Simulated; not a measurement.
# Ag_Al (0) in a 54-atom cell of AlN (F-43m)

One charge state (0) of a substitutional impurity in AlN (F-43m), run in a cell of 54 host atoms with 1 Al taken out and 1 Ag put in.

Calculated with an electronic-structure code; plane-wave PAW DFT, r2SCAN; relaxation and single points of a defect supercell.

## (1) Set-up

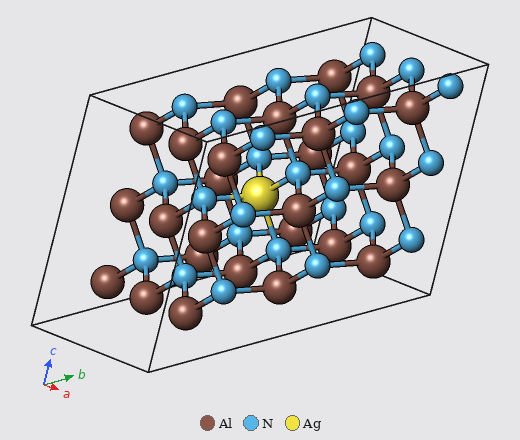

The starting structure, seen slightly off an axis (aluminium brown, nitrogen blue, silver yellow).

The cell holds 54 atoms: 26 Al, 27 N and 1 Ag. Its edges and angles: a = 9.269 Å, b = 9.269 Å, c = 9.269 Å, α = 60.0°, β = 60.0°, γ = 60.0°. It derives from AlN (space group F-43m). Nearest the centre at fractional (0.333, 0.667, 0.667): Ag35 at 0.00 Å, N34 at 1.89 Å, N30 at 1.89 Å, N18 at 1.89 Å, N36 at 1.89 Å, Al23 at 3.09 Å, Al31 at 3.09 Å, Al5 at 3.09 Å.

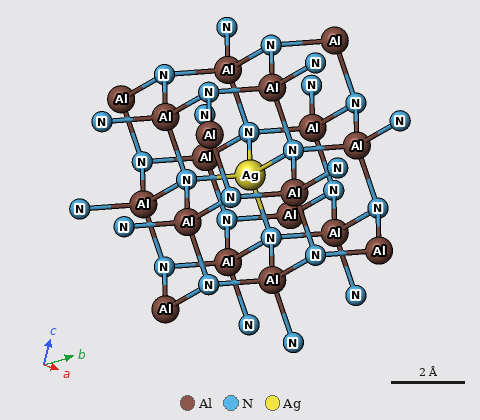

The atoms within 5 Å of the centre.

As a file:

```xyz
54
Lattice="0.0000 6.5542 6.5542 6.5542 0.0000 6.5542 6.5542 6.5542 0.0000" Properties=species:S:1:pos:R:3 pbc="T T T"
Al    0.0000    0.0000    0.0000
N     1.0924    1.0924    1.0924
Al    2.1847    2.1847    0.0000
N     3.2771    3.2771    1.0924
Al    4.3695    4.3695    0.0000
N     5.4618    5.4618    1.0924
Al    2.1847    0.0000    2.1847
N     3.2771    1.0924    3.2771
Al    4.3695    2.1847    2.1847
N     5.4618    3.2771    3.2771
Al    6.5542    4.3695    2.1847
N     7.6466    5.4618    3.2771
Al    4.3695    0.0000    4.3695
N     5.4618    1.0924    5.4618
Al    6.5542    2.1847    4.3695
N     7.6466    3.2771    5.4618
Al    8.7389    4.3695    4.3695
N     9.8313    5.4618    5.4618
Al    0.0000    2.1847    2.1847
N     1.0924    3.2771    3.2771
Al    2.1847    4.3695    2.1847
N     3.2771    5.4618    3.2771
Al    4.3695    6.5542    2.1847
N     5.4618    7.6466    3.2771
Al    2.1847    2.1847    4.3695
N     3.2771    3.2771    5.4618
Al    4.3695    4.3695    4.3695
N     5.4618    5.4618    5.4618
Al    6.5542    6.5542    4.3695
N     7.6466    7.6466    5.4618
Al    4.3695    2.1847    6.5542
N     5.4618    3.2771    7.6466
Al    6.5542    4.3695    6.5542
N     7.6466    5.4618    7.6466
Ag    8.7389    6.5542    6.5542
N     9.8313    7.6466    7.6466
Al    0.0000    4.3695    4.3695
N     1.0924    5.4618    5.4618
Al    2.1847    6.5542    4.3695
N     3.2771    7.6466    5.4618
Al    4.3695    8.7389    4.3695
N     5.4618    9.8313    5.4618
Al    2.1847    4.3695    6.5542
N     3.2771    5.4618    7.6466
Al    4.3695    6.5542    6.5542
N     5.4618    7.6466    7.6466
Al    6.5542    8.7389    6.5542
N     7.6466    9.8313    7.6466
Al    4.3695    4.3695    8.7389
N     5.4618    5.4618    9.8313
Al    6.5542    6.5542    8.7389
N     7.6466    7.6466    9.8313
Al    8.7389    8.7389    8.7389
N     9.8313    9.8313    9.8313
```

Known beforehand: the electronic dielectric constant, 4.64, and the static one, 8.51, computed on the host (DFPT, PBEsol, on the r2SCAN cell), and a cell off the functional's own equilibrium shifts the ionic part.

The cell's shortest repeat is 9.3 Å.

## (2) Geometry, r2SCAN

Random displacements of about 0.05 Å break the site symmetry at the start, so that the relaxation can reach a distorted minimum if there is one. Forces are taken at one point at (¼, ¼, ¼).

q0.relax/input.yaml

```yaml
crystal:
  lattice:
    - [0.0, 2.18472995, 2.18472995]
    - [2.18472995, 0.0, 2.18472995]
    - [2.18472995, 2.18472995, 0.0]
  atoms:
    - { symbol: Al, position: [0.0, 0.0, 0.0] }
    - { symbol: "N", position: [0.25, 0.25, 0.25] }
  supercell: [3, 3, 3]
  defects: [{ substitution: { at: 34, symbol: Ag } }]
basis:
  ecutwfc: 500
  xc_grid: 2
hamiltonian:
  xc: r2scan
  pseudopotentials: { kind: paw, paw: { folder: soft_1 } }
kpoints:
  mp_grid: { grid: [1, 1, 1], shift: [0.25, 0.25, 0.25] }
scf:
  occupations: { method: fixed }
  max_iter: 80
output:
  forces: true
  charged_corrections: { epsilon: 4.64, static_epsilon: 8.51 }
relax:
  f_tol: 0.02
  max_steps: 80
  random_displacement: { amplitude: 0.05, seed: 8982 }
checkpoint:
  write: "../q0.relax.run"
  compress: false
  write_wavefunctions: true
  write_every: 100000
```

Launch:

```console
$ dft run input.yaml --threads 4 --pin off --max-ram 7536MiB --backend cpu --events-out ev --progress --plain --runs-dir out
```

Numbers of over 12 decimals in the logs are rounded to 6 here.

Output:

```text
[... repeated set-up lines and file paths are left out, and long positions are rounded to six places ...]
Engine: dft, aarch64-unknown-linux-gnu
Pseudopotentials: kind: paw
Pseudopotential: Al, paw, valence charge 3, recommended cutoff 500 eV (meta_gga), soft_1/Al.paw
Pseudopotential: N, paw, valence charge 5, recommended cutoff 500 eV (meta_gga), soft_1/N.paw
Pseudopotential: Ag, paw, valence charge 19, recommended cutoff 500 eV (meta_gga), soft_1/Ag.paw
Functional definition: r2SCAN
  parameter k0 = 0.174
  parameter k1 = 0.065
  parameter a1 = 4.9479
  exchange = r2scan_x(k0 = k0, k1 = k1, a1 = a1)
  correlation = r2scan_c
Crystal: 54 atoms, lattice volume = 563.102 Å³
Basis set: ecut = 500 eV, 14331 PW (Γ), exchange–correlation on 144×144×144 points (8 copies of the dense FFT grid, shifted against one another)
Bands: 170, of which v1, the nominal top of the filled ones, is band 116 counted from 1 (115 counted from 0)
Symmetry: 1 space group operations
k-points: 1
Non-local potential: Al, projectors of the file, l = 0: 2, l = 1: 2, l = 2: 1
Non-local potential: N, projectors of the file, l = 0: 2, l = 1: 2, l = 2: 1
Non-local potential: Ag, projectors of the file, l = 0: 3, l = 1: 2, l = 2: 2, l = 3: 1
PAW form: soft (Blöchl's): semilocal exchange-correlation on the pseudo side does not see the compensation charge
PAW frozen core: Al, regenerated for the run's functional (the file was generated under x = pbe(κ = 0.804, μ = 0.219515), c = pbe(β = 0.066725))
PAW frozen core: N, regenerated for the run's functional (the file was generated under x = pbe(κ = 0.804, μ = 0.219515), c = pbe(β = 0.066725))
PAW frozen core: Ag, regenerated for the run's functional (the file was generated under x = pbe(κ = 0.804, μ = 0.219515), c = pbe(β = 0.066725))
PAW one-centre angular grid: Al, 302 points (default); XC on 160 Gauss nodes
PAW one-centre angular grid: N, 302 points (default); XC on 160 Gauss nodes
PAW one-centre angular grid: Ag, 590 points (default); XC on 160 Gauss nodes
Initial density: superposition of atomic densities (chi_scale 0.1, normalization cell, long waves kept (reshape's long-wave potential 0.23 eV rms))
Initial wavefunctions: pseudopotential atomic-orbital guess
Functional: x = r2scan, c = r2scan; τ floored in thin density (d = 2e-4 eV/Å³)
SCF iter   1: F=—  HF=-32144.231459 eV  |F-HF|=—  |Δ(HF+E_count)|=         —  Δρ=1.34e-1  dr2=1.24e2  dr2_τ=1.46e1  ethr=3.10e-3  ⟨swp⟩=5.0  Hψ=530  notcnv=0  defer=52
preconditioner: auto → Resta (q_TF=auto, 2.353 Å⁻¹)  ε∞=3.4  [insulator: Δε(μ)=0.176 eV  Ē_g=15.090 eV  n_scr=136 (ndim 8)  ℏωp=23.4 eV  f_vac=0.000  ε∞_Penn≈3.4]
SCF iter   2: F=—  HF=-32114.660781 eV  |F-HF|=—  |Δ(HF+E_count)|=    2.96e1  Δρ=5.23e-2  dr2=1.19e1  dr2_τ=2.95e0  ethr=3.10e-3  ⟨swp⟩=4.0  Hψ=416  notcnv=0  defer=49
SCF iter   3: F=—  HF=-32117.715529 eV  |F-HF|=—  |Δ(HF+E_count)|=    3.05e0  Δρ=3.68e-2  dr2=7.34e0  dr2_τ=7.52e-1  ethr=3.10e-3  ⟨swp⟩=3.0  Hψ=270  notcnv=0  defer=49
SCF iter   4: F=—  HF=-32117.088562 eV  |F-HF|=—  |Δ(HF+E_count)|=   6.27e-1  Δρ=2.15e-2  dr2=2.13e0  dr2_τ=2.18e-1  ethr=3.10e-3  ⟨swp⟩=2.0  Hψ=235  notcnv=0  defer=50
SCF iter   5: F=—  HF=-32117.515967 eV  |F-HF|=—  |Δ(HF+E_count)|=   4.27e-1  Δρ=2.32e-2  dr2=3.52e0  dr2_τ=2.52e-1  ethr=9.19e-4  ⟨swp⟩=2.0  Hψ=264  notcnv=0  defer=52
SCF iter   6: F=—  HF=-32117.110400 eV  |F-HF|=—  |Δ(HF+E_count)|=   4.06e-1  Δρ=1.12e-2  dr2=5.99e-1  dr2_τ=2.57e-2  ethr=9.19e-4  ⟨swp⟩=2.0  Hψ=127  notcnv=0  defer=51
SCF iter   7: F=—  HF=-32117.115024 eV  |F-HF|=—  |Δ(HF+E_count)|=   4.62e-3  Δρ=1.79e-2  dr2=1.55e0  dr2_τ=8.45e-2  ethr=2.58e-4  ⟨swp⟩=2.0  Hψ=182  notcnv=0  defer=52  recentre
SCF iter   8: F=—  HF=-32117.089448 eV  |F-HF|=—  |Δ(HF+E_count)|=   2.56e-2  Δρ=9.65e-3  dr2=4.46e-1  dr2_τ=1.46e-2  ethr=2.58e-4  ⟨swp⟩=2.0  Hψ=125  notcnv=0  defer=50
SCF iter   9: F=—  HF=-32117.061360 eV  |F-HF|=—  |Δ(HF+E_count)|=   2.81e-2  Δρ=5.99e-3  dr2=1.15e-1  dr2_τ=6.31e-3  ethr=1.92e-4  ⟨swp⟩=2.0  Hψ=122  notcnv=0  defer=51
SCF iter  10: F=—  HF=-32117.057098 eV  |F-HF|=—  |Δ(HF+E_count)|=   4.26e-3  Δρ=5.14e-3  dr2=9.18e-2  dr2_τ=4.64e-3  ethr=4.96e-5  ⟨swp⟩=1.0  Hψ=121  notcnv=0  defer=49
SCF iter  11: F=—  HF=-32117.070397 eV  |F-HF|=—  |Δ(HF+E_count)|=   1.33e-2  Δρ=1.32e-2  dr2=9.50e-1  dr2_τ=4.31e-2  ethr=3.96e-5  ⟨swp⟩=2.0  Hψ=125  notcnv=0  defer=51  recentre
SCF iter  12: F=—  HF=-32117.049150 eV  |F-HF|=—  |Δ(HF+E_count)|=   2.12e-2  Δρ=2.62e-3  dr2=3.39e-2  dr2_τ=1.31e-3  ethr=3.96e-5  ⟨swp⟩=2.0  Hψ=179  notcnv=0  defer=49
SCF iter  13: F=—  HF=-32117.050998 eV  |F-HF|=—  |Δ(HF+E_count)|=   1.85e-3  Δρ=8.26e-3  dr2=3.50e-1  dr2_τ=1.67e-2  ethr=1.46e-5  ⟨swp⟩=2.0  Hψ=122  notcnv=0  defer=49  recentre
SCF iter  14: F=—  HF=-32117.050294 eV  |F-HF|=—  |Δ(HF+E_count)|=   7.04e-4  Δρ=5.11e-3  dr2=1.38e-1  dr2_τ=6.21e-3  ethr=1.46e-5  ⟨swp⟩=2.0  Hψ=122  notcnv=0  defer=49
SCF iter  15: F=—  HF=-32117.049620 eV  |F-HF|=—  |Δ(HF+E_count)|=   6.73e-4  Δρ=4.76e-3  dr2=1.20e-1  dr2_τ=5.57e-3  ethr=1.46e-5  ⟨swp⟩=1.0  Hψ=121  notcnv=0  defer=49
SCF iter  16: F=—  HF=-32117.048818 eV  |F-HF|=—  |Δ(HF+E_count)|=   8.02e-4  Δρ=2.40e-3  dr2=2.78e-2  dr2_τ=4.90e-4  ethr=1.46e-5  ⟨swp⟩=1.0  Hψ=121  notcnv=0  defer=49
SCF iter  17: F=—  HF=-32117.048639 eV  |F-HF|=—  |Δ(HF+E_count)|=   1.79e-4  Δρ=1.37e-3  dr2=9.66e-3  dr2_τ=7.12e-4  ethr=1.20e-5  ⟨swp⟩=1.0  Hψ=121  notcnv=0  defer=49
SCF iter  18: F=—  HF=-32117.048321 eV  |F-HF|=—  |Δ(HF+E_count)|=   3.17e-4  Δρ=7.61e-4  dr2=2.99e-3  dr2_τ=3.58e-5  ethr=4.16e-6  ⟨swp⟩=1.0  Hψ=121  notcnv=0  defer=49
SCF iter  19: F=—  HF=-32117.048304 eV  |F-HF|=—  |Δ(HF+E_count)|=   1.70e-5  Δρ=4.34e-4  dr2=9.96e-4  dr2_τ=8.26e-5  ethr=1.29e-6  ⟨swp⟩=1.0  Hψ=121  notcnv=0  defer=49
SCF iter  20: F=—  HF=-32117.048313 eV  |F-HF|=—  |Δ(HF+E_count)|=   8.43e-6  Δρ=6.35e-4  dr2=2.13e-3  dr2_τ=5.02e-5  ethr=4.29e-7  ⟨swp⟩=1.0  Hψ=121  notcnv=0  defer=49
SCF iter  21: F=—  HF=-32117.048302 eV  |F-HF|=—  |Δ(HF+E_count)|=   1.08e-5  Δρ=3.23e-4  dr2=5.43e-4  dr2_τ=5.33e-5  ethr=4.29e-7  ⟨swp⟩=1.0  Hψ=121  notcnv=0  defer=49
SCF iter  22: F=—  HF=-32117.048302 eV  |F-HF|=—  |Δ(HF+E_count)|=   1.77e-7  Δρ=3.38e-4  dr2=6.14e-4  dr2_τ=1.21e-5  ethr=2.34e-7  ⟨swp⟩=1.0  Hψ=121  notcnv=0  defer=49
SCF iter  23: F=—  HF=-32117.048298 eV  |F-HF|=—  |Δ(HF+E_count)|=   3.69e-6  Δρ=6.88e-5  dr2=2.54e-5  dr2_τ=4.24e-7  ethr=2.34e-7  ⟨swp⟩=1.0  Hψ=121  notcnv=0  defer=49
SCF iter  24: F=-32117.048296 eV  HF=-32117.048298 eV  |F-HF|=2.01e-6  |Δ(HF+E_count)|=   1.33e-7  Δρ=2.18e-5  dr2=2.57e-6  dr2_τ=2.29e-7  ethr=4.31e-9  ⟨swp⟩=2.0  Hψ=378  notcnv=0
SCF 1 converged in 24 iterations: F = -32117.048296 eV  dr2 = 2.57e-6
  greatest PAW one-centre occupation: 1.004 electrons in one spin orbital (limit 2), on the Ag atom at site 34 (counted from 0), in its partial waves of l = 0
relax step   1: F+E_penalty+E_count = -32117.04829642 eV  Δ(F+E_penalty+E_count) = +0.000e0 eV  max|allowed force component| = 5.303e0 eV/Å  Δτ_max = 0.0000 Å  (24 SCF iters, dr2 threshold 1.00e-5 eV, accepted)
[... the SCF cycles and remarks between the steps are left out from here to the last step ...]
relax step   2: F+E_penalty+E_count = -32119.98156790 eV  Δ(F+E_penalty+E_count) = -2.933e0 eV  max|allowed force component| = 2.196e0 eV/Å  Δτ_max = 0.1646 Å  (12 SCF iters, dr2 threshold 1.00e-4 eV, accepted)
relax step   3: F+E_penalty+E_count = -32120.63570667 eV  Δ(F+E_penalty+E_count) = -6.541e-1 eV  max|allowed force component| = 9.687e-1 eV/Å  Δτ_max = 0.2000 Å  (8 SCF iters, dr2 threshold 1.00e-4 eV, accepted)
relax step   4: F+E_penalty+E_count = -32120.75786826 eV  Δ(F+E_penalty+E_count) = -1.222e-1 eV  max|allowed force component| = 1.419e-1 eV/Å  Δτ_max = 0.1033 Å  (11 SCF iters, dr2 threshold 1.00e-4 eV, accepted)
relax step   5: F+E_penalty+E_count = -32120.76649042 eV  Δ(F+E_penalty+E_count) = -8.622e-3 eV  max|allowed force component| = 1.197e-1 eV/Å  Δτ_max = 0.0129 Å  (8 SCF iters, dr2 threshold 1.26e-6 eV, accepted)
relax step   6: F+E_penalty+E_count = -32120.76883100 eV  Δ(F+E_penalty+E_count) = -2.341e-3 eV  max|allowed force component| = 8.942e-2 eV/Å  Δτ_max = 0.0175 Å  (8 SCF iters, dr2 threshold 8.96e-7 eV, accepted)
relax step   7: F+E_penalty+E_count = -32120.77070346 eV  Δ(F+E_penalty+E_count) = -1.872e-3 eV  max|allowed force component| = 4.472e-2 eV/Å  Δτ_max = 0.0286 Å  (9 SCF iters, dr2 threshold 4.46e-6 eV, accepted)
relax step   8: F+E_penalty+E_count = -32120.77164953 eV  Δ(F+E_penalty+E_count) = -9.461e-4 eV  max|allowed force component| = 1.749e-2 eV/Å  Δτ_max = 0.0265 Å  (10 SCF iters, dr2 threshold 5.00e-7 eV, accepted)
iter 1 solved again at ethr=1.25e-10 eV; its pass at ethr=3.10e-3 eV (dr2=2.91e-7 eV) is discarded
SCF iter   1: F=—  HF=-32120.771650 eV  |F-HF|=—  |Δ(HF+E_count)|=         —  Δρ=7.07e-6  dr2=2.91e-7  dr2_τ=1.39e-8  ethr=1.25e-10  ⟨swp⟩=1.0  Hψ=399  notcnv=0  defer=49
SCF iter   2: F=—  HF=-32120.771650 eV  |F-HF|=—  |Δ(HF+E_count)|=   1.68e-9  Δρ=1.65e-5  dr2=2.02e-6  dr2_τ=8.99e-8  ethr=1.25e-10  ⟨swp⟩=2.0  Hψ=234  notcnv=0  defer=49  recentre
SCF iter   3: F=—  HF=-32120.771650 eV  |F-HF|=—  |Δ(HF+E_count)|=   2.44e-7  Δρ=5.16e-5  dr2=2.03e-5  dr2_τ=8.43e-7  ethr=1.25e-10  ⟨swp⟩=2.0  Hψ=169  notcnv=0  defer=49
SCF iter   4: F=-32120.771650 eV  HF=-32120.771650 eV  |F-HF|=5.32e-8  |Δ(HF+E_count)|=   2.65e-7  Δρ=3.46e-6  dr2=7.96e-8  dr2_τ=6.39e-9  ethr=4.31e-11  ⟨swp⟩=2.0  Hψ=514  notcnv=0
SCF 9 converged in 4 iterations: F = -32120.771650 eV  dr2 = 7.96e-8
relax step   9: F+E_penalty+E_count = -32120.77164960 eV  Δ(F+E_penalty+E_count) = -7.135e-8 eV  max|allowed force component| = 1.726e-2 eV/Å  Δτ_max = 0.0000 Å  (4 SCF iters, accepted)
NSCF: frozen V_eff on 1 k-points
the band table was solved once a step of the walk had ended and its energy, with any forces and stress, was formed, with the checks that follow a solve (918 applications of the Hamiltonian). They found nothing against the state; [...]
iter 1 solved again at ethr=3.38e-11 eV; its pass at ethr=3.10e-3 eV (dr2=7.84e-8 eV) is discarded
SCF iter   1: F=—  HF=-32120.771650 eV  |F-HF|=—  |Δ(HF+E_count)|=         —  Δρ=3.46e-6  dr2=7.96e-8  dr2_τ=6.40e-9  ethr=3.38e-11  ⟨swp⟩=1.0  Hψ=474  notcnv=0
SCF iter   2: F=—  HF=-32120.771650 eV  |F-HF|=—  |Δ(HF+E_count)|=   1.60e-7  Δρ=3.93e-5  dr2=1.18e-5  dr2_τ=4.85e-7  ethr=3.38e-11  ⟨swp⟩=3.0  Hψ=405  notcnv=0  recentre
SCF iter   3: F=—  HF=-32120.771650 eV  |F-HF|=—  |Δ(HF+E_count)|=   1.58e-7  Δρ=4.91e-6  dr2=1.76e-7  dr2_τ=8.51e-9  ethr=3.38e-11  ⟨swp⟩=2.0  Hψ=213  notcnv=0
SCF iter   4: F=-32120.771650 eV  HF=-32120.771650 eV  |F-HF|=4.22e-10  |Δ(HF+E_count)|=  7.31e-10  Δρ=9.27e-7  dr2=4.44e-9  dr2_τ=6.92e-10  ethr=3.38e-11  ⟨swp⟩=2.0  Hψ=339  notcnv=0
SCF 10 converged in 4 iterations: F = -32120.771650 eV  dr2 = 4.44e-9
NSCF: frozen V_eff on 1 k-points
the band table was solved once a step of the walk had ended and its energy, with any forces and stress, was formed, with the checks that follow a solve (653 applications of the Hamiltonian). They found nothing against the state; [...]
SCF converged after 4 iterations
Free energy (F): -32120.771650 eV
Harris-Foulkes:  -32120.771650 eV  (|F-HF|=4.22e-10)
Internal energy: -32120.771650 eV  (E = F + TS)
E sigma→0 (E₀):  -32120.771650 eV
Fermi energy:    8.128768 eV
--- Per-component energies (eV) ---
  E_band       = -51.062643
  E_kinetic    = 4712.102585
  E_local      = -9681.129175  (includes V_loc(G=0)·N_el)
  E_nonlocal   = 1202.974608
  E_hartree    = 4040.459387
  E_xc         = -2714.717914
  E_vxc        = -3371.690537  (∫ρ·V_xc dr)
  E_paw        = -19836.196210  (= ΣΔE_a)
  E_vpaw       = -1178.655369  (= ΣTr[D̂ρ^β])
  E_aug_tail   = -0.000028  (compensation charges beyond the density's cutoff)
  E_vtau       = 184.416496  (kinetic-family band-sum trace: ∫τ·v_τ [+ j·A + Jᵃ·Aᵃ] dr)
  E_ewald      = -9841.394536
  E_core_change = -2.870366  (= ΣΔE_core)
  E_smearing   = -0.000000  (= −TS)
  E_closure    = 0.000000  (closes the sum)
  Σ components = -32120.771650   (vs F -32120.771650, Δ=0.00e0)
--- Forces (eV/Å), atoms counted from 1 ---
  atom   1  Al    -0.00030152     0.00143204     0.00034758
  atom   2  N     -0.00027424     0.00249780    -0.00504748
  [... 2 atoms left out ...]
  atom   5  Al    -0.00003920     0.00345264    -0.00454138
  [... 7 atoms left out ...]
  atom  13  Al    -0.00167884    -0.00027782     0.00568820
  [... 4 atoms left out ...]
  atom  18  N      0.00175149     0.00628459     0.00721455
  [... 4 atoms left out ...]
  atom  23  Al    -0.00323402     0.00250910     0.00181483
  [... 6 atoms left out ...]
  atom  30  N      0.01713101     0.00463918     0.00191822
  atom  31  Al    -0.00205149    -0.00165982     0.00296446
  [... 2 atoms left out ...]
  atom  34  N      0.01212559     0.00599158     0.00214247
  atom  35  Ag    -0.00864358    -0.00011126     0.00269863
  atom  36  N     -0.00686956    -0.00984231    -0.00689186
  [... 16 atoms left out ...]
  atom  53  Al    -0.00204591     0.00119936     0.00108018
  [... 1 atom left out ...]
  max |Σ_I F_I| component: 1.35e-2 eV/Å
--- Band table (eV) ---
  k-point 0: bands = ["-86.2101", "-48.9698", "-48.8402", "-48.5880", [... 162 left out ...] "18.4338", "18.5238", "18.7307", "19.1279"]
--- Relaxed structure (9 steps of the walk, 9 accepted, 0 SCFs on fresh bases) ---
  F+E_penalty+E_count = -32120.77164960 eV   max|allowed force component| = 1.726e-2 eV/Å
  atoms:
    - { symbol: Al, position: [0.002697, -0.002002, -0.002168] }
    - { symbol: N, position: [0.084835, 0.082351, 0.082159] }
    [... 2 atoms left out ...]
    - { symbol: Al, position: [-0.001291, 0.002740, 0.662868] }
    [... 7 atoms left out ...]
    - { symbol: Al, position: [-0.001333, 0.663046, 0.002597] }
    [... 4 atoms left out ...]
    - { symbol: N, position: [0.048770, 0.755910, 0.755768] }
    [... 4 atoms left out ...]
    - { symbol: Al, position: [0.338366, 0.000407, 0.664060] }
    [... 6 atoms left out ...]
    - { symbol: N, position: [0.423387, 0.389050, 0.765338] }
    - { symbol: Al, position: [0.338374, 0.664182, 0.000309] }
    [... 2 atoms left out ...]
    - { symbol: N, position: [0.423320, 0.765521, 0.388986] }
    - { symbol: Ag, position: [0.324204, 0.675234, 0.675201] }
    - { symbol: N, position: [0.438862, 0.756319, 0.756229] }
    [... 16 atoms left out ...]
    - { symbol: Al, position: [0.676185, 0.663686, 0.663572] }
    [... 1 atom left out ...]
```

Wall time 98 s (4 threads of Arm Neoverse V1, shared host); peak memory 1.2 GiB; 6.3 min of CPU time.

(Continued in part 2 of 2.)

[Logs are printed without paths, hosts, clocks, repeated set-up lines and the standing remarks that a program may print on its own settings, such as how far it seeks lower states.]

[Hosts, paths, dates, database ids (printed as entryN), source tags and the programs' standing remarks are cut or masked in the printed files.]

[A defect's name tells the site on which it was built; relaxed atoms can leave that site.]

[For some hosts the program warned that the k-mesh of the response run may be too coarse for force constants and the static dielectric constant; such warnings are not shown here.]
